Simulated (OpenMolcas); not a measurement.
## Multiconfigurational calculation, with input and output: Fe²⁺

System: Fe²⁺, among 6 point charges of −1 e at 1.74 Å, octahedron (Oh), whose field is part of the energies.
Method: state-averaged SS-CASPT2, IPEA shift 0.25, imaginary shift 0.1 hartree, closed shells 3s 3p correlated, active space 6 electrons in the shell 3d, basis ANO-RCC-VTZP, DKH2 scalar Hamiltonian, spin-orbit coupling by RASSI with atomic mean-field integrals (OpenMolcas).

### Input
```
&GATEWAY
Coord
1

Fe 0.0 0.0 0.0
Basis=ANO-RCC-VTZP
Group=XYZ
NoMove
AngMom=0.0 0.0 0.0
AMFI
XField
3 Angstrom 0
1.740000 0.000000 0.000000 -1.000000
0.000000 1.740000 0.000000 -1.000000
0.000000 0.000000 1.740000 -1.000000
&SEWARD
&RASSCF
FileOrb=start.orb
Symmetry=1
Spin=5
nActEl=6 0 0
Inactive=3 6
Ras2=5 0
CIRoot=5 5 1
SDav=5
CIMx=300
Iter=120 100
PrWF=0.3
OrbListing=Nothing
MaxOrb=0
>>> COPY $Project.JobIph JOB001
&RASSCF
FileOrb=start.orb
Symmetry=1
Spin=3
nActEl=6 0 0
Inactive=3 6
Ras2=5 0
CIRoot=45 45 1
SDav=45
CIMx=300
Iter=120 100
PrWF=0.3
OrbListing=Nothing
MaxOrb=0
>>> COPY $Project.JobIph JOB002
&RASSCF
FileOrb=start.orb
Symmetry=1
Spin=1
nActEl=6 0 0
Inactive=3 6
Ras2=5 0
CIRoot=50 50 1
SDav=50
CIMx=300
Iter=120 100
PrWF=0.3
OrbListing=Nothing
MaxOrb=0
>>> COPY $Project.JobIph JOB003
&RASSI
NrOfJobIphs=3 5 45 50
1 2 3 4 5
1 2 3 4 5 6 7 8 9 10 11 12 13 14 15 16 17 18 19 20 21 22 23 24 25 26 27
28 29 30 31 32 33 34 35 36 37 38 39 40 41 42 43 44 45
1 2 3 4 5 6 7 8 9 10 11 12 13 14 15 16 17 18 19 20 21 22 23 24 25 26 27
28 29 30 31 32 33 34 35 36 37 38 39 40 41 42 43 44 45 46 47 48 49 50
IphNames
JOB001
JOB002
JOB003
EJob
SpinOrbit
DIPRint=1.0
SOCoupling=1000.0
Subsets=2
Property=9
'ANGMOM' 1 'ANGMOM' 2 'ANGMOM' 3 'MLTPL  1' 1 'MLTPL  1' 2 'MLTPL  1' 3
'AMFI' 1 'AMFI' 2 'AMFI' 3
SOProperty=3
'ANGMOM' 1 'ANGMOM' 2 'ANGMOM' 3
>>> COPY JOB001 $Project.JobIph
&CASPT2
Multistate=5 1 2 3 4 5
NoMult
Frozen=2 3
IPEA=0.25
Imaginary=0.1
MaxIter=60
WThr=0.0 0.3 0.05
PrWF=0.5
NoMix
>>> COPY JOB002 $Project.JobIph
&CASPT2
Multistate=45 1 2 3 4 5 6 7 8 9 10 11 12 13 14 15 16 17 18 19 20 21 22
23 24 25 26 27 28 29 30 31 32 33 34 35 36 37 38 39 40 41 42 43 44 45
NoMult
Frozen=2 3
IPEA=0.25
Imaginary=0.1
MaxIter=60
WThr=0.0 0.3 0.05
PrWF=0.5
NoMix
>>> COPY JOB003 $Project.JobIph
&CASPT2
Multistate=50 1 2 3 4 5 6 7 8 9 10 11 12 13 14 15 16 17 18 19 20 21 22
23 24 25 26 27 28 29 30 31 32 33 34 35 36 37 38 39 40 41 42 43 44 45 46
47 48 49 50
NoMult
Frozen=2 3
IPEA=0.25
Imaginary=0.1
MaxIter=60
WThr=0.0 0.3 0.05
PrWF=0.5
NoMix
```

The file start.orb holds starting orbitals from an earlier step. A driver script formed the levels outside the program, from RASSI's spin-orbit matrix and the CASPT2 energies (for multi-state variants, the effective Hamiltonian), averaged over the components of each term or state. The log and the time are those of the CASPT2 step.

Hardware: 1 CPU thread, shared host.

### Output (extracts)
```
--- CASPT2 ---
Orbital specifications:
      -----------------------

      Symmetry species                           1   2
                                                ag  au
      Frozen orbitals                            2   3
      Inactive orbitals                          1   3
      Active orbitals                            5   0
      Secondary orbitals                        22  23
      Deleted orbitals                           0   0
      Number of basis functions                 30  29
Type of calculation                        SS-CASPT2
      Fock operator                              state-specific
      IPEA shift                                 0.25
      Real shift                                 0.00
      Imaginary shift                            0.10
      The input orbitals will be transformed to quasi-canonical
Reference energy:       -1274.1953866156
      E2 (Non-variational):      -0.4575486806
      Shift correction:          -0.0002603273
      E2 (Variational):          -0.4578090079
      Total energy:           -1274.6531956235
      Residual norm:              0.0000002698
      Reference weight:           0.93641
      Contributions to the CASPT2 correlation energy
      Active & Virtual Only:         -0.1390581593
      One Inactive Excited:          -0.2205013686
      Two Inactive Excited:          -0.0979891527
Reference energy:       -1274.1953866156
      E2 (Non-variational):      -0.4575452955
      Shift correction:          -0.0002603754
      E2 (Variational):          -0.4578056709
      Total energy:           -1274.6531922865
      Residual norm:              0.0000002701
      Reference weight:           0.93641
      Contributions to the CASPT2 correlation energy
      Active & Virtual Only:         -0.1390626624
      One Inactive Excited:          -0.2204936412
      Two Inactive Excited:          -0.0979889919
::    CASPT2 Root  1     Total energy:  -1274.65319562
::    CASPT2 Root  2     Total energy:  -1274.65319229
::    CASPT2 Root  3     Total energy:  -1274.65292127
::    CASPT2 Root  4     Total energy:  -1274.62411113
::    CASPT2 Root  5     Total energy:  -1274.62410311
--- CASPT2 ---
Orbital specifications:
      -----------------------

      Symmetry species                           1   2
                                                ag  au
      Frozen orbitals                            2   3
      Inactive orbitals                          1   3
      Active orbitals                            5   0
      Secondary orbitals                        22  23
      Deleted orbitals                           0   0
      Number of basis functions                 30  29
Type of calculation                        SS-CASPT2
      Fock operator                              state-specific
      IPEA shift                                 0.25
      Real shift                                 0.00
      Imaginary shift                            0.10
      The input orbitals will be transformed to quasi-canonical
Reference energy:       -1274.1044762698
      E2 (Non-variational):      -0.4656354404
      Shift correction:          -0.0001979070
      E2 (Variational):          -0.4658333474
      Total energy:           -1274.5703096172
      Residual norm:              0.0000007584
      Reference weight:           0.93744
      Contributions to the CASPT2 correlation energy
      Active & Virtual Only:         -0.1435238261
      One Inactive Excited:          -0.2241809678
      Two Inactive Excited:          -0.0979306465
Reference energy:       -1274.1044762698
      E2 (Non-variational):      -0.4656344192
      Shift correction:          -0.0001978815
      E2 (Variational):          -0.4658323007
      Total energy:           -1274.5703085705
      Residual norm:              0.0000007581
      Reference weight:           0.93744
      Contributions to the CASPT2 correlation energy
      Active & Virtual Only:         -0.1435231266
      One Inactive Excited:          -0.2241812552
      Two Inactive Excited:          -0.0979300374
::    CASPT2 Root  1     Total energy:  -1274.57030962
::    CASPT2 Root  2     Total energy:  -1274.57030857
::    CASPT2 Root  3     Total energy:  -1274.57027759
::    CASPT2 Root  4     Total energy:  -1274.56528606
::    CASPT2 Root  5     Total energy:  -1274.56426931
::    CASPT2 Root  6     Total energy:  -1274.56427878
::    CASPT2 Root  7     Total energy:  -1274.55683876
::    CASPT2 Root  8     Total energy:  -1274.55699330
::    CASPT2 Root  9     Total energy:  -1274.55675227
::    CASPT2 Root 10     Total energy:  -1274.54802803
::    CASPT2 Root 11     Total energy:  -1274.54851147
::    CASPT2 Root 12     Total energy:  -1274.54886510
::    CASPT2 Root 13     Total energy:  -1274.54893431
::    CASPT2 Root 14     Total energy:  -1274.54897294
::    CASPT2 Root 15     Total energy:  -1274.54783018
::    CASPT2 Root 16     Total energy:  -1274.54777437
::    CASPT2 Root 17     Total energy:  -1274.54778406
::    CASPT2 Root 18     Total energy:  -1274.53703464
::    CASPT2 Root 19     Total energy:  -1274.53557527
::    CASPT2 Root 20     Total energy:  -1274.53557585
::    CASPT2 Root 21     Total energy:  -1274.53594199
::    CASPT2 Root 22     Total energy:  -1274.53047750
::    CASPT2 Root 23     Total energy:  -1274.53053655
::    CASPT2 Root 24     Total energy:  -1274.53051870
::    CASPT2 Root 25     Total energy:  -1274.52479058
::    CASPT2 Root 26     Total energy:  -1274.52503300
::    CASPT2 Root 27     Total energy:  -1274.51639848
::    CASPT2 Root 28     Total energy:  -1274.50412467
::    CASPT2 Root 29     Total energy:  -1274.50411056
::    CASPT2 Root 30     Total energy:  -1274.50412254
--- CASPT2 ---
Orbital specifications:
      -----------------------

      Symmetry species                           1   2
                                                ag  au
      Frozen orbitals                            2   3
      Inactive orbitals                          1   3
      Active orbitals                            5   0
      Secondary orbitals                        22  23
      Deleted orbitals                           0   0
      Number of basis functions                 30  29
Type of calculation                        SS-CASPT2
      Fock operator                              state-specific
      IPEA shift                                 0.25
      Real shift                                 0.00
      Imaginary shift                            0.10
      The input orbitals will be transformed to quasi-canonical
Reference energy:       -1274.0709430888
      E2 (Non-variational):      -0.4655673591
      Shift correction:          -0.0001581362
      E2 (Variational):          -0.4657254953
      Total energy:           -1274.5366685841
      Residual norm:              0.0000002216
      Reference weight:           0.93915
      Contributions to the CASPT2 correlation energy
      Active & Virtual Only:         -0.1454678642
      One Inactive Excited:          -0.2216953267
      Two Inactive Excited:          -0.0984041682
Reference energy:       -1274.0575613381
      E2 (Non-variational):      -0.4694825417
      Shift correction:          -0.0002014862
      E2 (Variational):          -0.4696840279
      Total energy:           -1274.5272453660
      Residual norm:              0.0000008460
      Reference weight:           0.93668
      Contributions to the CASPT2 correlation energy
      Active & Virtual Only:         -0.1454772435
      One Inactive Excited:          -0.2285228048
      Two Inactive Excited:          -0.0954824933
::    CASPT2 Root  1     Total energy:  -1274.53666858
::    CASPT2 Root  2     Total energy:  -1274.52724537
::    CASPT2 Root  3     Total energy:  -1274.52779258
::    CASPT2 Root  4     Total energy:  -1274.52642901
::    CASPT2 Root  5     Total energy:  -1274.51674278
::    CASPT2 Root  6     Total energy:  -1274.51673010
::    CASPT2 Root  7     Total energy:  -1274.51683848
::    CASPT2 Root  8     Total energy:  -1274.50900492
::    CASPT2 Root  9     Total energy:  -1274.50820685
::    CASPT2 Root 10     Total energy:  -1274.50942318
::    CASPT2 Root 11     Total energy:  -1274.49850620
::    CASPT2 Root 12     Total energy:  -1274.50011597
::    CASPT2 Root 13     Total energy:  -1274.50011086
::    CASPT2 Root 14     Total energy:  -1274.49926768
::    CASPT2 Root 15     Total energy:  -1274.50078378
::    CASPT2 Root 16     Total energy:  -1274.50080371
::    CASPT2 Root 17     Total energy:  -1274.50163290
::    CASPT2 Root 18     Total energy:  -1274.48565994
::    CASPT2 Root 19     Total energy:  -1274.48543376
::    CASPT2 Root 20     Total energy:  -1274.48180922
::    CASPT2 Root 21     Total energy:  -1274.48199692
::    CASPT2 Root 22     Total energy:  -1274.48199617
::    CASPT2 Root 23     Total energy:  -1274.48733485
::    CASPT2 Root 24     Total energy:  -1274.48747133
::    CASPT2 Root 25     Total energy:  -1274.48752274
::    CASPT2 Root 26     Total energy:  -1274.47151659
::    CASPT2 Root 27     Total energy:  -1274.46225019
::    CASPT2 Root 28     Total energy:  -1274.46215025
::    CASPT2 Root 29     Total energy:  -1274.45271148
::    CASPT2 Root 30     Total energy:  -1274.44447190
```

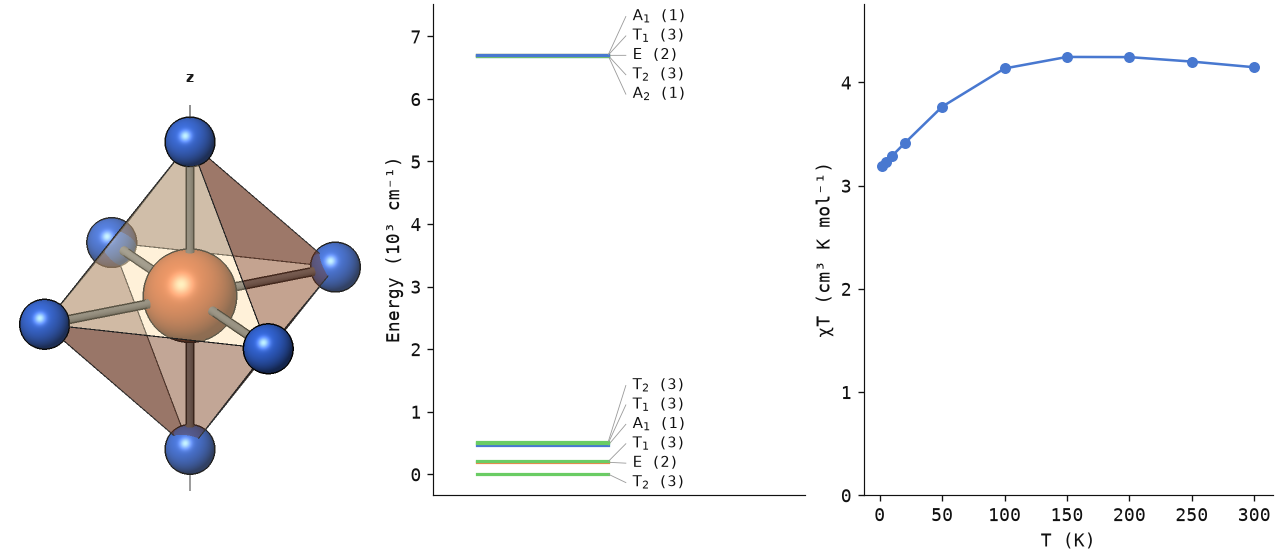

Fig. 1: Fe²⁺ (3d⁶) among 6 point charges of −1 e at 1.74 Å, arranged as: octahedron (Oh), with its levels and susceptibility. Labels give the representation in O, Td, D4 or D3 as the site allows (double group for half-integer spin) where it could be assigned and, in brackets, the degeneracy; spin-free states, where drawn, share the zero of the spin-orbit levels. Powder susceptibility by Van Vleck's formula. The ground level is T₂, 3-fold degenerate, 100 % from states of spin multiplicity 5. The next level lies at 190 cm⁻¹ (E). χT is 3.19 cm³ K mol⁻¹ at 2 K and 4.15 at 300 K, an effective moment of 5.76 μB.

### Summary

```
                                 quantity                                                     value
                                  outcome  converged; degenerate states are split by up to 299 cm⁻¹
      energy of the lowest spin-free term                                       −1274.65310 hartree
    energy of the lowest spin-orbit level                                       −1274.65466 hartree
                CASPT2 correlation energy                                           −0.4577 hartree
largest spread among components of a term                                                299.3 cm⁻¹
                  lowest reference weight                                                     0.922
                                wall time                                                      19 s
```

### Notes

The components of ¹T1, which symmetry makes degenerate, are split by 299 cm⁻¹ in CASPT2, and those of 15 more by over 50 cm⁻¹. This is an artefact; the levels of such states rest on averages and are uncertain by about as much. Caveats: point charges lack covalency, field too small at true ligand charges; small active space favours high spin, ground spin may be wrong.

The OpenMolcas run behind this took 19 s of wall time on one thread (processor not recorded).
